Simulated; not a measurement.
## Cs2S (Pnma): the host for defect calculations

Aim: the runs on the perfect crystal Cs2S (Pnma) that a defect calculation needs first.

Main program and level: unnamed code; plane-wave PAW DFT, LDA; single point of the host's primitive cell on a dense mesh, in the first sound run; inputs show where later runs differ.

### 1. The starting structure

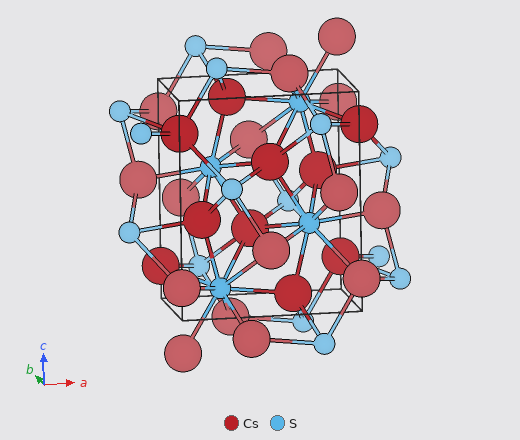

Start, viewed slightly off an axis; caesium red, sulfur blue. Some periodic images of atoms are drawn too.

### 2. Primitive cell on a dense mesh

A dense mesh gives the host's converged energy, against which the supercell's sampling is tested.

File dense/input.yaml:

```yaml
crystal:
  lattice:
    - [8.2428209635, 0.0, 0.0]
    - [0.0, 5.1862888745, 0.0]
    - [0.0, 0.0, 10.1080325868]
  atoms:
    - { symbol: Cs, position: [0.4705477464, 0.75, 0.3248253601] }
    - { symbol: Cs, position: [0.5294522536, 0.25, 0.6751746399] }
    - { symbol: Cs, position: [0.9705477464, 0.75, 0.1751746399] }
    - { symbol: Cs, position: [0.0294522536, 0.25, 0.8248253601] }
    - { symbol: Cs, position: [0.3536154438, 0.75, 0.9276789093] }
    - { symbol: Cs, position: [0.6463845562, 0.25, 0.0723210907] }
    - { symbol: Cs, position: [0.8536154438, 0.75, 0.5723210907] }
    - { symbol: Cs, position: [0.1463845562, 0.25, 0.4276789093] }
    - { symbol: S, position: [0.2578892933, 0.75, 0.6123920438] }
    - { symbol: S, position: [0.7421107067, 0.25, 0.3876079562] }
    - { symbol: S, position: [0.7578892933, 0.75, 0.8876079562] }
    - { symbol: S, position: [0.2421107067, 0.25, 0.1123920438] }
basis:
  ecutwfc: 700
  xc_grid: 2
hamiltonian:
  xc: lda
kpoints:
  mp_grid: { grid: [4, 6, 3] }
scf:
  occupations: { method: fermi_dirac, width: 0.01 }
  max_iter: 80
```

Run with:

```sh
$ dft run input.yaml --threads 4 --pin off --max-ram 7536MiB --backend cpu --events-out ev --progress --plain --runs-dir out
```

Numbers of over 12 decimals in the logs are rounded to 6 here.

What it wrote:

```text
Engine: dft, x86_64-unknown-linux-gnu
Pseudopotentials: kind: paw
Pseudopotential: Cs, paw, valence charge 9, recommended cutoff 420 eV (normal), Cs.paw
Pseudopotential: S, paw, valence charge 6, recommended cutoff 420 eV (normal), S.paw
Functional definition: SPW92
  exchange = slater_x
  correlation = pw_c
Crystal: 12 atoms, lattice volume = 432.115 Å³
Basis set: ecut = 700 eV, 18151 PW (Γ), exchange–correlation on 144×90×180 points (8 copies of the dense FFT grid, shifted against one another)
Bands: 60, of which v1, the nominal top of the filled ones, is band 48 counted from 1 (47 counted from 0)
Symmetry: 8 space group operations
Space group: Pnma (ITA 62), of the structure as read, at distance tolerance 7.6e-5 Å
k-points: 24 of 72
Non-local potential: Cs, projectors of the file, l = 0: 3, l = 1: 2, l = 2: 2, l = 3: 2
Non-local potential: S, projectors of the file, l = 0: 2, l = 1: 2, l = 2: 2
PAW form: soft (Blöchl's): semilocal exchange-correlation on the pseudo side does not see the compensation charge
PAW frozen core: Cs, regenerated for the run's functional, and the local potential with it (the file was generated under x = pbe(κ = 0.804, μ = 0.219515), c = pbe(β = 0.066725))
PAW frozen core: S, regenerated for the run's functional, and the local potential with it (the file was generated under x = pbe(κ = 0.804, μ = 0.219515), c = pbe(β = 0.066725))
PAW one-centre angular grid: Cs, 194 points (default); XC on 64 Gauss nodes
PAW one-centre angular grid: S, 110 points (default); XC on 64 Gauss nodes
Initial density: superposition of atomic densities (neutral atoms: chi_scale 0, normalization atom), corrected by the library's trained network
Initial wavefunctions: pseudopotential atomic-orbital guess
Functional: x = slater, c = lda
SCF iter   1: F=—  HF=-47530.686179 eV  |F-HF|=—  |Δ(HF+E_count)|=         —  Δρ=4.76e-3  dr2=1.66e-1  ethr=1.77e-3  ⟨swp⟩=13.5  Hψ=8895  notcnv=0  defer=1
preconditioner: auto → Resta (q_TF=auto, 2.123 Å⁻¹)  ε∞=3.7  [insulator: Δε(μ)=2.165 eV  Ē_g=9.754 eV  σ=0.010 eV  W_gap=1.00  n_scr=72 (ndim 8)  ℏωp=16.0 eV  f_vac=0.000  D(μ)=0.00/eV (n_scr^D=0)  ε∞_Penn≈3.7]
SCF iter   2: F=—  HF=-47530.646885 eV  |F-HF|=—  |Δ(HF+E_count)|=   3.93e-2  Δρ=2.27e-3  dr2=1.87e-2  ethr=1.73e-4  ⟨swp⟩=2.6  Hψ=2805  notcnv=0  defer=116
SCF iter   3: F=—  HF=-47530.642676 eV  |F-HF|=—  |Δ(HF+E_count)|=   4.21e-3  Δρ=7.85e-4  dr2=3.09e-3  ethr=1.95e-5  ⟨swp⟩=2.0  Hψ=2496  notcnv=0  defer=61
automatic band count: iteration 3 solves 57 bands in place of 60: the levels show a gap, and the empty bands left out lie too high to hold charge; the band table lists the bands solved (type scf.n_extra_bands for more)
SCF iter   4: F=—  HF=-47530.642198 eV  |F-HF|=—  |Δ(HF+E_count)|=   4.78e-4  Δρ=1.04e-4  dr2=6.16e-5  ethr=3.22e-6  ⟨swp⟩=2.0  Hψ=1595  notcnv=0  defer=61
SCF iter   5: F=—  HF=-47530.642252 eV  |F-HF|=—  |Δ(HF+E_count)|=   5.40e-5  Δρ=2.48e-5  dr2=3.05e-6  ethr=6.41e-8  ⟨swp⟩=2.5  Hψ=2442  notcnv=0  defer=61
SCF iter   6: F=-47530.642254 eV  HF=-47530.642254 eV  |F-HF|=4.16e-9  |Δ(HF+E_count)|=   1.64e-6  Δρ=3.43e-6  dr2=7.67e-8  ethr=4.50e-10  ⟨swp⟩=3.0  Hψ=3587  notcnv=0
SCF 1 converged in 6 iterations: F = -47530.642254 eV  dr2 = 7.67e-8
  greatest PAW one-centre occupation: 0.929 electrons in one spin orbital (limit 2), on the Cs atom at site 7 (counted from 0), in its partial waves of l = 0
SCF converged after 6 iterations
Free energy (F): -47530.642254 eV
Harris-Foulkes:  -47530.642254 eV  (|F-HF|=4.16e-9)
Internal energy: -47530.642254 eV  (E = F + TS)
E sigma→0 (E₀):  -47530.642254 eV
Fermi energy:    6.880755 eV
--- Per-component energies (eV) ---
  E_band       = -271.251660
  E_kinetic    = 1580.895392
  E_local      = -1995.156460  (includes V_loc(G=0)·N_el)
  E_nonlocal   = 378.789468
  E_hartree    = 674.616521
  E_xc         = -1777.847162
  E_vxc        = -1377.542142  (∫ρ·V_xc dr)
  E_paw        = -41498.633167  (= ΣΔE_a)
  E_vpaw       = -207.473961  (= ΣTr[D̂ρ^β])
  E_aug_tail   = 0.000002  (compensation charges beyond the density's cutoff)
  E_ewald      = -4896.084089
  E_core_change = 2.777240  (= ΣΔE_core)
  E_smearing   = -0.000000  (= −TS)
  E_closure    = 0.000000  (closes the sum)
  Σ components = -47530.642254   (vs F -47530.642254, Δ=0.00e0)
```

It took 8.6 s on 4 threads of Intel Xeon 6975P-C (Granite Rapids), shared host; peak memory 2.2 GiB.

Reading the cycles: dr2 is the Hartree energy of the density residual (eV), the measure of convergence; HF is the Harris–Foulkes estimate of the energy, which meets the free energy F at convergence.

### 3. Self-consistent run

This step: plane-wave PAW DFT, LDA; single point of the defect-free supercell, a test of its k-points.

System of this step: Cs2S (Pnma). The cell holds 48 atoms: 32 Cs and 16 S. Cell: a = 14.036 Å, b = 14.036 Å, c = 14.036 Å, α = 108.1°, β = 136.6°, γ = 87.9°.

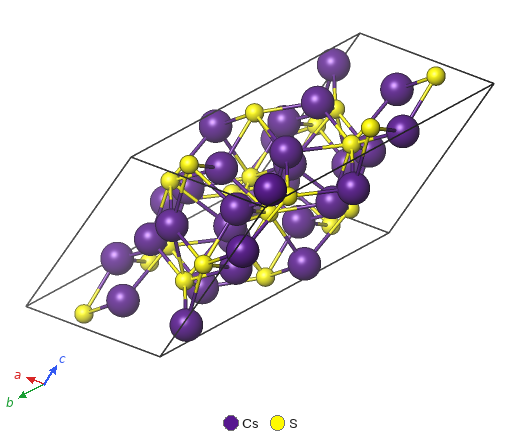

The cell of this step (caesium purple, sulfur yellow). Some periodic images of atoms are drawn too.

File pristine.sampling/input.yaml:

```yaml
crystal:
  lattice:
    - [-8.2428209635, 5.1862888745, 10.1080325868]
    - [8.2428209635, -5.1862888745, 10.1080325868]
    - [8.2428209635, 5.1862888745, -10.1080325868]
  atoms:
    - { symbol: Cs, position: [0.03741268, 0.3976865532, 0.1102738732] }
    - { symbol: Cs, position: [0.03741268, 0.8976865532, 0.6102738732] }
    - { symbol: Cs, position: [0.53741268, 0.3976865532, 0.6102738732] }
    - { symbol: Cs, position: [0.53741268, 0.8976865532, 0.1102738732] }
    - { symbol: Cs, position: [0.46258732, 0.1023134468, 0.8897261268] }
    - { symbol: Cs, position: [0.46258732, 0.6023134468, 0.3897261268] }
    - { symbol: Cs, position: [0.96258732, 0.1023134468, 0.3897261268] }
    - { symbol: Cs, position: [0.96258732, 0.6023134468, 0.8897261268] }
    - { symbol: Cs, position: [0.46258732, 0.0728611932, 0.3602738732] }
    - { symbol: Cs, position: [0.46258732, 0.5728611932, 0.8602738732] }
    - { symbol: Cs, position: [0.96258732, 0.0728611932, 0.8602738732] }
    - { symbol: Cs, position: [0.96258732, 0.5728611932, 0.3602738732] }
    - { symbol: Cs, position: [0.03741268, 0.4271388068, 0.6397261268] }
    - { symbol: Cs, position: [0.03741268, 0.9271388068, 0.1397261268] }
    - { symbol: Cs, position: [0.53741268, 0.4271388068, 0.1397261268] }
    - { symbol: Cs, position: [0.53741268, 0.9271388068, 0.6397261268] }
    - { symbol: Cs, position: [0.3388394547, 0.1406471766, 0.5518077219] }
    - { symbol: Cs, position: [0.3388394547, 0.6406471766, 0.0518077219] }
    - { symbol: Cs, position: [0.8388394547, 0.1406471766, 0.0518077219] }
    - { symbol: Cs, position: [0.8388394547, 0.6406471766, 0.5518077219] }
    - { symbol: Cs, position: [0.1611605453, 0.3593528234, 0.4481922781] }
    - { symbol: Cs, position: [0.1611605453, 0.8593528234, 0.9481922781] }
    - { symbol: Cs, position: [0.6611605453, 0.3593528234, 0.9481922781] }
    - { symbol: Cs, position: [0.6611605453, 0.8593528234, 0.4481922781] }
    - { symbol: Cs, position: [0.1611605453, 0.2129682672, 0.8018077219] }
    - { symbol: Cs, position: [0.1611605453, 0.7129682672, 0.3018077219] }
    - { symbol: Cs, position: [0.6611605453, 0.2129682672, 0.3018077219] }
    - { symbol: Cs, position: [0.6611605453, 0.7129682672, 0.8018077219] }
    - { symbol: Cs, position: [0.3388394547, 0.2870317328, 0.1981922781] }
    - { symbol: Cs, position: [0.3388394547, 0.7870317328, 0.6981922781] }
    - { symbol: Cs, position: [0.8388394547, 0.2870317328, 0.6981922781] }
    - { symbol: Cs, position: [0.8388394547, 0.7870317328, 0.1981922781] }
    - { symbol: S, position: [0.1811960219, 0.4351406686, 0.0039446467] }
    - { symbol: S, position: [0.1811960219, 0.9351406686, 0.5039446467] }
    - { symbol: S, position: [0.6811960219, 0.4351406686, 0.5039446467] }
    - { symbol: S, position: [0.6811960219, 0.9351406686, 0.0039446467] }
    - { symbol: S, position: [0.3188039781, 0.0648593314, 0.9960553533] }
    - { symbol: S, position: [0.3188039781, 0.5648593314, 0.4960553533] }
    - { symbol: S, position: [0.8188039781, 0.0648593314, 0.4960553533] }
    - { symbol: S, position: [0.8188039781, 0.5648593314, 0.9960553533] }
    - { symbol: S, position: [0.3188039781, 0.3227486248, 0.7539446467] }
    - { symbol: S, position: [0.3188039781, 0.8227486248, 0.2539446467] }
    - { symbol: S, position: [0.8188039781, 0.3227486248, 0.2539446467] }
    - { symbol: S, position: [0.8188039781, 0.8227486248, 0.7539446467] }
    - { symbol: S, position: [0.1811960219, 0.1772513752, 0.2460553533] }
    - { symbol: S, position: [0.1811960219, 0.6772513752, 0.7460553533] }
    - { symbol: S, position: [0.6811960219, 0.1772513752, 0.7460553533] }
    - { symbol: S, position: [0.6811960219, 0.6772513752, 0.2460553533] }
basis:
  ecutwfc: 700
  xc_grid: 2
hamiltonian:
  xc: lda
kpoints:
  mp_grid: { grid: [1, 1, 1] }
scf:
  occupations: { method: fermi_dirac, width: 0.01 }
  max_iter: 80
```

What it wrote:

```text
[...]
Crystal: 48 atoms, lattice volume = 1728.459 Å³
Basis set: ecut = 700 eV, 72715 PW (Γ), exchange–correlation on 250×250×250 points (8 copies of the dense FFT grid, shifted against one another)
Bands: 240, of which v1, the nominal top of the filled ones, is band 192 counted from 1 (191 counted from 0)
Symmetry: 32 space group operations
[...]
k-points: 1
[...]
SCF iter   1: F=—  HF=-190122.570446 eV  |F-HF|=—  |Δ(HF+E_count)|=         —  Δρ=4.58e-3  dr2=5.80e-1  ethr=1.77e-3  ⟨swp⟩=9.0  Hψ=1193  notcnv=0  defer=29
[...]
SCF iter   6: F=-190122.412108 eV  HF=-190122.412108 eV  |F-HF|=2.20e-8  |Δ(HF+E_count)|=   4.48e-6  Δρ=2.75e-6  dr2=1.88e-7  ethr=2.60e-10  ⟨swp⟩=3.0  Hψ=610  notcnv=0
SCF 1 converged in 6 iterations: F = -190122.412108 eV  dr2 = 1.88e-7
[...]
SCF converged after 6 iterations
Free energy (F): -190122.412108 eV
[...]
Internal energy: -190122.412108 eV  (E = F + TS)
E sigma→0 (E₀):  -190122.412108 eV
Fermi energy:    6.855157 eV
[...]
```

The job ended after 8.2 s (4 threads; peak memory 3 GiB).

This step gave:

```yaml
energy_over_dense_mesh: 0.003269 eV/atom
```

(Part 1 of 3 ends here.)

[Logs are printed without paths, hosts, clocks, repeated set-up lines and the standing remarks that a program may print on its own settings, such as how far it seeks lower states.]

[Hosts, paths, dates, database ids (printed as entryN), source tags and the programs' standing remarks are cut or masked in the printed files.]

[Runs of the host that timed out are not shown.]

[For some hosts the program warned that the k-mesh of the response run may be too coarse for force constants and the static dielectric constant; such warnings are not always shown.]

[The program warned that the k-mesh of a response run behind this text may be too coarse: force constants, and the static dielectric constant and all else formed from them, are not shown converged.]
